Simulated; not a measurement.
**Bands, cutoff and cost in G0W0 for LiBr (Fm-3m)**

How do accuracy and time trade against each other in G0W0 on LiBr (Fm-3m)?

Main program and level: unnamed code; G0W0 on PBE, plane waves, PAW; PAW set soft_1.

## 1. Set-up

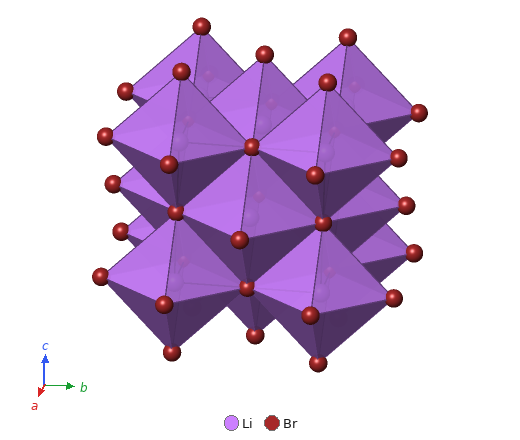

The cell as given, slightly off an axis (lithium purple, bromine red). This picture shows the conventional cell, with its axes. Some periodic images of atoms are drawn too.

The cell and positions come from the Crystallography Open Database and are kept as given unless a step says otherwise.

## 2. 43 empty bands, screening to 60 eV

Now the one-shot GW correction: screening in the RPA, then the self-energy of the levels asked for. This step takes PAW set soft_1 files.

The input, input.yaml:

```yaml
crystal:
  lattice:
    - [0.0, 2.75065, 2.75065]
    - [2.75065, 0.0, 2.75065]
    - [2.75065, 2.75065, 0.0]
  atoms:
    - { symbol: Li, position: [0.0, 0.0, 0.0] }
    - { symbol: Br, position: [0.5, 0.5, 0.5] }
kpoints:
  mp_grid: { grid: [6, 6, 6] }
hamiltonian:
  xc: pbe
  pseudopotentials: { kind: paw, paw: { folder: soft_1 } }
scf:
  occupations: { method: fixed }
gw:
  n_empty_bands: 43
  ecut_chi: 60
  qp_bands: [v2, c2]
  qp_kpoints: band_edges
  screening: { model: contour_deformation }
```

The run is started by

```console
dft run input.yaml --threads 24 --pin off --max-ram 82944MiB --backend cuda --events-out ev --progress --plain --runs-dir out --devices 1 --max-vram 78GiB
```

Numbers of over 12 decimals in the logs are rounded to 6 here.

What it wrote:

```text
GPUs: using 1 of 1 available (devices: 1).
Engine: dft, aarch64-unknown-linux-gnu
Pseudopotentials: kind: paw
Pseudopotential: Li, paw, valence charge 3, recommended cutoff 420 eV (normal), soft_1/Li.paw
Pseudopotential: Br, paw, valence charge 7, recommended cutoff 420 eV (normal), soft_1/Br.paw
Functional definition: PBE
  parameter kappa = 0.804
  parameter beta = 0.066725
  exchange = pbe_x(kappa = kappa, mu = beta*pi^2/3)
  correlation = pbe_c(beta = beta)
device memory: the entry about to start is reckoned to put 0.4 GiB on a device that reports 182.5 GiB free (of which the cap on the GPU budget leaves the run 78.0 GiB)
GPU FFT provider: cuFFT
GPU libraries: cuBLAS 13.8.1, cuFFT 12.4.0, cuSOLVER 12.3.2
GPU matrix products: emulated (plane waves: as basis.precision tells), large ones in fixed point in workspaces of 1.00 GiB
Crystal: 2 atoms, lattice volume = 41.623 Å³
Basis set: ecut = 420 eV, 869 PW (Γ)
Bands: 9, of which v1, the nominal top of the filled ones, is band 5 counted from 1 (4 counted from 0)
Symmetry: 48 space group operations
Space group: Fm-3m (ITA 225), of the structure as read, at distance tolerance 3.5e-5 Å
k-points: 16 of 216
Non-local potential: Li, projectors of the file, l = 0: 3, l = 1: 2, l = 2: 1
Non-local potential: Br, projectors of the file, l = 0: 2, l = 1: 2, l = 2: 2
PAW form: soft (Blöchl's): semilocal exchange-correlation on the pseudo side does not see the compensation charge
PAW one-centre angular grid: Li, 110 points (default); XC on 96 Gauss nodes
PAW one-centre angular grid: Br, 110 points (default); XC on 64 Gauss nodes
Initial density: superposition of atomic densities (chi_scale 0.1, normalization cell, long waves kept (reshape's long-wave potential 0.00 eV rms))
Initial wavefunctions: pseudopotential atomic-orbital guess
GPU buffer pool allocated for 19683 grid points (all kernels)
GPU transforms: local potential and band sums: pruned to the plane-wave sphere, on 25×25×25
Functional: x = pbe(κ = 0.804, μ = 0.219515), c = pbe(β = 0.066725)
SCF iter   1: F=—  HF=-2990.973075 eV  |F-HF|=—  |Δ(HF+E_count)|=         —  Δρ=2.41e-2  dr2=1.80e-1  ethr=3.10e-3  ⟨swp⟩=4.4  Hψ=814  notcnv=0  defer=15
preconditioner: auto → none  [insulator: Δε(μ)=4.559 eV  Ē_g=12.601 eV  n_scr=8 (ndim 8)  ℏωp=16.3 eV  f_vac=0.000  ε∞_Penn≈2.7]
SCF iter   2: F=—  HF=-2990.967079 eV  |F-HF|=—  |Δ(HF+E_count)|=   6.00e-3  Δρ=1.14e-2  dr2=3.57e-2  ethr=1.80e-3  ⟨swp⟩=2.0  Hψ=313  notcnv=0  defer=23
SCF iter   3: F=—  HF=-2990.972950 eV  |F-HF|=—  |Δ(HF+E_count)|=   5.87e-3  Δρ=2.09e-3  dr2=1.41e-3  ethr=3.57e-4  ⟨swp⟩=3.0  Hψ=262  notcnv=0  defer=25
SCF iter   4: F=—  HF=-2990.973229 eV  |F-HF|=—  |Δ(HF+E_count)|=   2.79e-4  Δρ=3.11e-4  dr2=3.45e-5  ethr=1.41e-5  ⟨swp⟩=2.4  Hψ=232  notcnv=0  defer=28
SCF iter   5: F=—  HF=-2990.973283 eV  |F-HF|=—  |Δ(HF+E_count)|=   5.39e-5  Δρ=2.73e-5  dr2=4.69e-7  ethr=3.45e-7  ⟨swp⟩=2.0  Hψ=230  notcnv=0  defer=28
SCF iter   6: F=-2990.973283 eV  HF=-2990.973283 eV  |F-HF|=3.16e-9  |Δ(HF+E_count)|=   3.50e-7  Δρ=2.99e-6  dr2=3.38e-9  ethr=1.00e-9  ⟨swp⟩=5.3  Hψ=667  notcnv=0
SCF 1 converged in 6 iterations: F = -2990.973283 eV  dr2 = 3.38e-9
  greatest PAW one-centre occupation: 1.000 electrons in one spin orbital (limit 2), on the Li atom at site 0 (counted from 0), in its partial waves of l = 0
device memory: the entry about to start is reckoned to put 0.5 GiB on a device that reports 182.5 GiB free (of which the cap on the GPU budget leaves the run 78.0 GiB)
NSCF: frozen V_eff on 16 k-points, pencils in batches of 32, up to order 36
the band table was solved once the SCF had ended and its energy, with any forces and stress, was formed, with the checks that follow a solve (1104 applications of the Hamiltonian). They found nothing against the state; the energy, forces and stress were not computed again (output.eigenvalues in the input reference)
device memory: the entry about to start is reckoned to put 5.2 GiB on a device that reports 182.5 GiB free (of which the cap on the GPU budget leaves the run 78.0 GiB)
NSCF: frozen V_eff on 16 k-points
G₀W₀ screening: q 1/16
[... further progress lines ...]
device memory: the entry about to start is reckoned to put 0.3 GiB on a device that reports 180.6 GiB free (of which the cap on the GPU budget leaves the run 78.0 GiB)
NSCF: frozen V_eff on 1 k-points
device memory: the entry about to start is reckoned to put 0.3 GiB on a device that reports 180.6 GiB free (of which the cap on the GPU budget leaves the run 78.0 GiB)
NSCF: frozen V_eff on 1 k-points
SCF converged after 6 iterations
Free energy (F): -2990.973283 eV
Harris-Foulkes:  -2990.973283 eV  (|F-HF|=3.16e-9)
Internal energy: -2990.973283 eV  (E = F + TS)
E sigma→0 (E₀):  -2990.973283 eV
Fermi energy:    2.048908 eV
--- Per-component energies (eV) ---
  E_band       = -102.075589
  E_kinetic    = 148.479770
  E_local      = -299.620432  (includes V_loc(G=0)·N_el)
  E_nonlocal   = 31.635602
  E_hartree    = 80.707069
  E_xc         = -206.616337
  E_vxc        = -121.403347  (∫ρ·V_xc dr)
  E_paw        = -2337.634103  (= ΣΔE_a)
  E_vpaw       = -22.582275  (= ΣTr[D̂ρ^β])
  E_aug_tail   = 0.000252  (compensation charges beyond the density's cutoff)
  E_ewald      = -407.925104
  E_smearing   = -0.000000  (= −TS)
  E_closure    = 0.000000  (closes the sum)
  Σ components = -2990.973283   (vs F -2990.973283, Δ=0.00e0)
--- Band table (eV; the first three rows and the last of 16) ---
  k-point 0: bands = ["-42.3408", "-11.3835", "2.0489", "2.0489", "2.0489", "6.9876", "12.5616", "12.5616", "12.5616"]
  k-point 1: bands = ["-42.3406", "-11.2745", "1.1111", "1.9778", "1.9778", "7.7677", "11.6253", "12.0165", "12.0165"]
  k-point 2: bands = ["-42.3401", "-11.0398", "-0.2579", "1.8475", "1.8475", "7.9179", "10.6518", "10.6518", "12.5709"]
  k-point 15: bands = ["-42.3395", "-10.7261", "-0.4803", "0.3660", "0.9111", "9.1991", "10.3668", "11.8354", "12.5943"]
--- G₀W₀: contour deformation, 5 samples at zero and on the imaginary axis and 3 off it, 216 q-points, 43 empty bands' worth ---
  eigenvalues of the whole cell's RPA ε∞ on this k-mesh (on a slab, of 1 + 4πα/V) = 3.1678, 3.1678, 3.1678; static W/v taken at q = 0 is 0.315680
  bands read: the sum over 48 bands ends inside a degenerate multiplet in 3 slots, whose members it reads at an even weight; the widest, k=0: bands 47 to 49 (counted from 1) at 2/3 each
  gw.qp_kpoints: band_edges: 12 of 16 stored k-points solved, in 1 pass; an edge of the gap read off the rows below is read off those points alone
    valence top: of the k-points left out ik 5 came nearest to being solved in a further pass, in band 4 (counted from 1, as in the quasiparticle table): it holds the edge there only if its correction is more favourable than any solved in that band by at least 0.564 eV; those differ by 0.282 eV
    conduction bottom: of the k-points left out ik 11 came nearest to being solved in a further pass, in band 6 (counted from 1, as in the quasiparticle table): it holds the edge there only if its correction is more favourable than any solved in that band by at least 1.823 eV; those differ by 0.171 eV
    ik  band        ε_KS         Σx   Σc(E_QP)       V_xc       Z   E_QP_lin       E_QP  E_QP is
     0     4      2.0489   -19.8568     2.4658   -16.2632  0.8062     0.9081     0.9211  root
     0     5      2.0489   -19.8568     2.4658   -16.2632  0.8062     0.9081     0.9211  root
     0     6      6.9876    -6.2597    -3.3898   -10.3967  0.8393     7.7393     7.7349  root
     0     7     12.5616    -4.3974    -3.7477    -9.0857  0.8240    13.5131    13.5022  root
     1     4      1.9778   -19.8081     2.4802   -16.1853  0.8057     0.8218     0.8352  root
     1     5      1.9778   -19.8081     2.4802   -16.1853  0.8057     0.8218     0.8352  root
     1     6      7.7677    -6.3665    -3.4352   -10.6220  0.8358     8.5938     8.5881  root
     1     7     11.6253    -4.7398    -3.7669    -9.4092  0.8220    12.5377    12.5278  root
     2     4      1.8475   -19.7434     2.5099   -16.0642  0.8048     0.6639     0.6783  root
     2     5      1.8475   -19.7434     2.5099   -16.0642  0.8048     0.6639     0.6783  root
     2     6      7.9179    -4.9236    -3.4139    -9.1055  0.8392     8.6908     8.6859  root
     2     7     10.6518    -3.8332    -3.7243    -8.5428  0.8290    11.6473    11.6371  root
     3     4      1.7877   -19.7239     2.5242   -16.0184  0.8044     0.5917     0.6065  root
     3     5      1.7877   -19.7239     2.5242   -16.0184  0.8044     0.5917     0.6065  root
     3     6      7.6756    -4.6144    -3.3553    -8.7059  0.8412     8.4162     8.4118  root
     3     7     10.1588    -3.8343    -3.6421    -8.4482  0.8322    11.1400    11.1306  root
     4     4      1.7271   -19.4832     2.5179   -15.7761  0.8041     0.5228     0.5379  root
     4     5      1.7271   -19.4832     2.5179   -15.7761  0.8041     0.5228     0.5379  root
     4     6      8.3103    -7.0705    -3.4733   -11.4365  0.8315     9.2102     9.2030  root
     4     7     11.1245    -3.9051    -3.6064    -8.2839  0.8313    11.9031    11.8969  root
     6     4      1.1216   -18.7615     2.5873   -14.8897  0.8003    -0.1820    -0.1628  root
     6     5      1.5356   -19.3827     2.5581   -15.6003  0.8028     0.2948     0.3113  root
     6     6      8.6327    -5.0341    -3.4426    -9.2999  0.8361     9.4619     9.4559  root
     6     7     10.0211    -4.6682    -3.6264    -9.2541  0.8293    10.9900    10.9806  root
[...]
12     4      0.9134   -18.7946     2.6857   -14.7816  0.7977    -0.4352    -0.4139  root
    12     5      0.9134   -18.7946     2.6857   -14.7816  0.7977    -0.4352    -0.4139  root
    12     6      8.2910    -4.9996    -3.4289    -9.2253  0.8354     9.0933     9.0877  root
    12     7      9.1660    -3.9342    -3.3243    -7.9178  0.8407     9.8289     9.8253  root
    14     4      0.2888   -18.0684     2.7800   -13.8781  0.7928    -1.1482    -1.1215  root
    14     5      1.2181   -19.0038     2.6005   -15.1248  0.8006    -0.0792    -0.0603  root
    14     6      9.7268    -4.6929    -3.6416    -9.2420  0.8305    10.6427    10.6344  root
    14     7      9.9356    -5.2927    -3.6022    -9.8403  0.8273    10.8901    10.8809  root
```

Wall time 3.1 s (1 × NVIDIA GB200 (shared by 2 runs) with 24 threads of Arm Neoverse V2, shared host); peak memory 1.1 GiB; 8.1 s of CPU time.

Reading the cycles: dr2 is the Hartree energy of the density residual (eV), the measure of convergence; HF is the Harris–Foulkes estimate of the energy, which meets the free energy F at convergence.

This step gave:

- bands summed: 48
- RPA ε∞ on this mesh (eigenvalues): 3.168, 3.168, 3.168
- plane waves in the screening matrix: 59
- q-points in the mesh: 216
- G0W0 gap on the mesh: 6.814 eV
- k of the valence top: 0, 0, 0
- k of the conduction bottom: 0, 0, 0
- starting gap on the mesh: 4.939 eV
- Z at the valence top: 0.8062
- Z at the conduction bottom: 0.8393
- least direct G0W0 gap on the computed points: 6.814 eV

The gap on the mesh goes from 4.94 eV to 6.81 eV, a correction of +1.88 eV. Between the two edge states, bare exchange in place of the xc potential would open the gap by 7.73 eV, and correlation takes back 5.86 eV.

## 3. 124 empty bands, screening to 120 eV

Bands and screening cutoff are moved together, since each hides the error of the other.

input.yaml: that of step 2 with these lines changed.

```diff
@@ -16,4 +16,4 @@
 gw:
-  n_empty_bands: 43
-  ecut_chi: 60
+  n_empty_bands: 124
+  ecut_chi: 120
   qp_bands: [v2, c2]
```

What it wrote:

```text
GPUs: using 1 of 1 available (devices: 1).
[...]
GPU FFT provider: cuFFT
GPU libraries: cuBLAS 13.8.1, cuFFT 12.4.0, cuSOLVER 12.3.2
[...]
Crystal: 2 atoms, lattice volume = 41.623 Å³
Basis set: ecut = 420 eV, 869 PW (Γ)
Bands: 9, of which v1, the nominal top of the filled ones, is band 5 counted from 1 (4 counted from 0)
Symmetry: 48 space group operations
[...]
k-points: 16 of 216
[...]
GPU buffer pool allocated for 19683 grid points (all kernels)
[...]
SCF iter   1: F=—  HF=-2990.973075 eV  |F-HF|=—  |Δ(HF+E_count)|=         —  Δρ=2.41e-2  dr2=1.80e-1  ethr=3.10e-3  ⟨swp⟩=4.4  Hψ=814  notcnv=0  defer=15
[...]
SCF iter   6: F=-2990.973283 eV  HF=-2990.973283 eV  |F-HF|=3.16e-9  |Δ(HF+E_count)|=   3.50e-7  Δρ=2.99e-6  dr2=3.38e-9  ethr=1.00e-9  ⟨swp⟩=5.3  Hψ=667  notcnv=0
SCF 1 converged in 6 iterations: F = -2990.973283 eV  dr2 = 3.38e-9
[...]
NSCF: frozen V_eff on 16 k-points, pencils in batches of 32, up to order 36
[...]
NSCF: frozen V_eff on 16 k-points
G₀W₀ screening: q 1/16
[... further progress lines ...]
[...]
SCF converged after 6 iterations
Free energy (F): -2990.973283 eV
[...]
Internal energy: -2990.973283 eV  (E = F + TS)
E sigma→0 (E₀):  -2990.973283 eV
Fermi energy:    2.048908 eV
[...]
--- Band table (eV; the first three rows and the last of 16) ---
[...]
0     4      2.0489   -19.8568     2.0988   -16.2632  0.8007     0.5306     0.5541  root
     0     5      2.0489   -19.8568     2.0988   -16.2632  0.8007     0.5306     0.5541  root
     0     6      6.9876    -6.2597    -3.5011   -10.3967  0.8384     7.6267     7.6235  root
     0     7     12.5616    -4.3974    -3.9375    -9.0857  0.8226    13.3192    13.3125  root
     1     4      1.9778   -19.8081     2.1169   -16.1853  0.8003     0.4477     0.4719  root
     1     5      1.9778   -19.8081     2.1169   -16.1853  0.8003     0.4477     0.4719  root
     1     6      7.7677    -6.3665    -3.5750   -10.6220  0.8345     8.4522     8.4483  root
     1     7     11.6253    -4.7398    -3.9499    -9.4092  0.8207    12.3509    12.3449  root
[...]
14     4      0.2888   -18.0684     2.5072   -13.8781  0.7887    -1.4334    -1.3944  root
    14     5      1.2181   -19.0038     2.2812   -15.1248  0.7958    -0.4100    -0.3797  root
    14     6      9.7268    -4.6929    -3.7983    -9.2420  0.8294    10.4832    10.4777  root
    14     7      9.9356    -5.2927    -3.7754    -9.8403  0.8259    10.7137    10.7077  root
```

Run time: 3.7 s. Hardware: 1 × NVIDIA GB200 (shared by 2 runs) with 24 threads; peak memory 1.1 GiB; 12 s of CPU time.

This step gave:

```
bands summed                                 : 129
RPA ε∞ on this mesh (eigenvalues)            : 3.164, 3.164, 3.164
plane waves in the screening matrix          : 137
q-points in the mesh                         : 216
G0W0 gap on the mesh                         : 7.069 eV
k of the valence top                         : 0, 0, 0
k of the conduction bottom                   : 0, 0, 0
starting gap on the mesh                     : 4.939 eV
Z at the valence top                         : 0.8007
Z at the conduction bottom                   : 0.8384
least direct G0W0 gap on the computed points : 7.069 eV
```

Against the run with 6×6×6 mesh, 43 empty bands, screening to 60 eV, PAW set soft_1 files, the gap moves by +0.26 eV.

## 4. 267 empty bands, screening to 200 eV

input.yaml: that of step 3 with these lines changed.

```diff
@@ -16,4 +16,4 @@
 gw:
-  n_empty_bands: 124
-  ecut_chi: 120
+  n_empty_bands: 267
+  ecut_chi: 200.0
   qp_bands: [v2, c2]
```

What it wrote:

```text
GPUs: using 1 of 1 available (devices: 1).
[...]
GPU FFT provider: cuFFT
GPU libraries: cuBLAS 13.8.1, cuFFT 12.4.0, cuSOLVER 12.3.2
[...]
Crystal: 2 atoms, lattice volume = 41.623 Å³
Basis set: ecut = 420 eV, 869 PW (Γ)
Bands: 9, of which v1, the nominal top of the filled ones, is band 5 counted from 1 (4 counted from 0)
Symmetry: 48 space group operations
[...]
k-points: 16 of 216
[...]
1     7     11.6253    -4.7398    -4.0188    -9.4092  0.8203    12.2808    12.2759  root
[...]
14     4      0.2888   -18.0684     2.3688   -13.8781  0.7879    -1.5792    -1.5328  root
    14     5      1.2181   -19.0038     2.1177   -15.1248  0.7948    -0.5808    -0.5432  root
    14     6      9.7268    -4.6929    -3.8604    -9.2420  0.8291    10.4202    10.4156  root
    14     7      9.9356    -5.2927    -3.8327    -9.8403  0.8254    10.6555    10.6504  root
[key lines of the parts left out:]
SCF converged after 6 iterations
Free energy (F): -2990.973283 eV
Fermi energy:    2.048908 eV
```

Run time: 7.9 s. Hardware: 1 × NVIDIA GB200 (shared by 2 runs) with 24 threads; peak memory 1.2 GiB.

This step gave:

| Quantity | Value |
| --- | --- |
| bands summed | 272 |
| RPA ε∞ on this mesh (eigenvalues) | 3.163, 3.163, 3.163 |
| plane waves in the screening matrix | 283 |
| G0W0 gap on the mesh | 7.200 eV |
| k of the valence top | 0, 0, 0 |
| k of the conduction bottom | 0, 0, 0 |
| starting gap on the mesh | 4.939 eV |
| least direct G0W0 gap on the computed points | 7.200 eV |

Against the run with 6×6×6 mesh, 124 empty bands, screening to 120 eV, PAW set soft_1 files, the gap moves by +0.13 eV.

## 5. Changing the k mesh: 4×4×4 mesh, 124 empty bands, screening to 120 eV, PAW set soft_1 files

A second mesh at equal bands and cutoff isolates the sampling error. Bands and cutoff differ from the step before, so it is read against an earlier run that matches them.

input.yaml: that of step 4 with these lines changed.

```diff
@@ -9,3 +9,3 @@
 kpoints:
-  mp_grid: { grid: [6, 6, 6] }
+  mp_grid: { grid: [4, 4, 4] }
 hamiltonian:
@@ -16,4 +16,4 @@
 gw:
-  n_empty_bands: 267
-  ecut_chi: 200.0
+  n_empty_bands: 124
+  ecut_chi: 120
   qp_bands: [v2, c2]
```

What it wrote:

```text
GPUs: using 1 of 1 available (devices: 1).
[...]
GPU FFT provider: cuFFT
GPU libraries: cuBLAS 13.8.1, cuFFT 12.4.0, cuSOLVER 12.3.2
[...]
Crystal: 2 atoms, lattice volume = 41.623 Å³
Basis set: ecut = 420 eV, 869 PW (Γ)
Bands: 9, of which v1, the nominal top of the filled ones, is band 5 counted from 1 (4 counted from 0)
Symmetry: 48 space group operations
[...]
k-points: 8 of 64
[...]
1     7     11.2512    -3.8139    -4.0196    -8.6466  0.8220    12.0719    12.0643  root
[...]
6     4      0.9207   -18.8295     2.4211   -14.7787  0.7922    -0.7426    -0.7090  root
     6     5      0.9207   -18.8295     2.4211   -14.7787  0.7922    -0.7426    -0.7090  root
     6     6      8.2933    -4.9657    -3.5993    -9.2219  0.8320     8.9540     8.9501  root
     6     7      9.1702    -3.8944    -3.5087    -7.9124  0.8370     9.6818     9.6795  root
[key lines of the parts left out:]
SCF converged after 6 iterations
Free energy (F): -2990.963020 eV
Fermi energy:    2.057130 eV
```

Elapsed: 1.9 s, on 1 × NVIDIA GB200 (shared by 2 runs) with 24 threads; peak memory 1.1 GiB.

Numbers from this step:

```yaml
bands_summed: 129
rpa_eps_infinity_on_this_mesh_eigenvalues: 3.325, 3.325, 3.325
plane_waves_in_the_screening_matrix: 137
g0w0_gap_on_the_mesh: 7.063 eV
k_of_the_valence_top: 0, 0, 0
k_of_the_conduction_bottom: 0, 0, 0
starting_gap_on_the_mesh: 4.936 eV
least_direct_g0w0_gap_on_the_computed_points: 7.063 eV
```

Against the run with 6×6×6 mesh, 124 empty bands, screening to 120 eV, PAW set soft_1 files, the gap moves by −0.006 eV.

(Continued in part 2 of 2.)

[Paths, hosts, dates, memory and timing lines, banners, echoed tables and standing remarks are left out of the program output.]

[Logs are printed without paths, hosts, clocks, repeated set-up lines and the standing remarks that a program may print on its own settings, such as how far it seeks lower states.]

[Runs of the session that timed out or met a known fault of the program may be left out.]

[Cells called generated may have been cut or substituted from an entry of the Crystallography Open Database or the Materials Project.]

[Hosts, paths, dates, database ids (printed as entryN), source tags and the programs' standing remarks are cut or masked in the printed files.]
